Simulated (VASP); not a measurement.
# Where the states of WP₂ lie

WP₂ (space group C2/m, No. 12); a = 8.530 Å, b = 3.182 Å, c = 7.486 Å and β = 119.3°. A rev-vdW-DF2 calculation by VASP (11 × 11 × 11 k-points). The cell was relaxed with rev-vdW-DF2. Zero is the Fermi level.

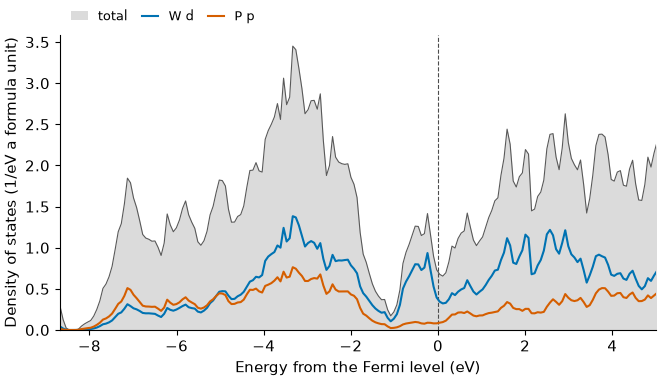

At the Fermi level there are 0.72 states per eV and formula unit; within 0.3 eV of it the states are mostly W d (about 55 %). By $\gamma = \pi^2 k_B^2 N(E_F)/3$ this means an electronic heat capacity of 1.7 mJ/(mol K²) times the temperature, before electron–phonon coupling raises it. The filled states reach without a break from zero down to about −8.2 eV and hold 12 electrons a formula unit; taken together they are a mix of W d (35 %) and P p (25 %). The run's other 4 electrons a formula unit lie deeper. The curves by orbital and the shares of the total count only what lies inside spheres round the atoms; the rest lies between them. No spin–orbit coupling is included, which for W changes the states noticeably. WP₂ is reported in other crystal structures too.

Cost of the run (VASP, SCF and DOS, rev-vdW-DF2, P2W, 6 atoms, k-mesh 11×11×11, cutoff 400 eV): 3.8 min of wall time on 4 MPI ranks of AMD EPYC 7R43 (Zen 3), shared host.
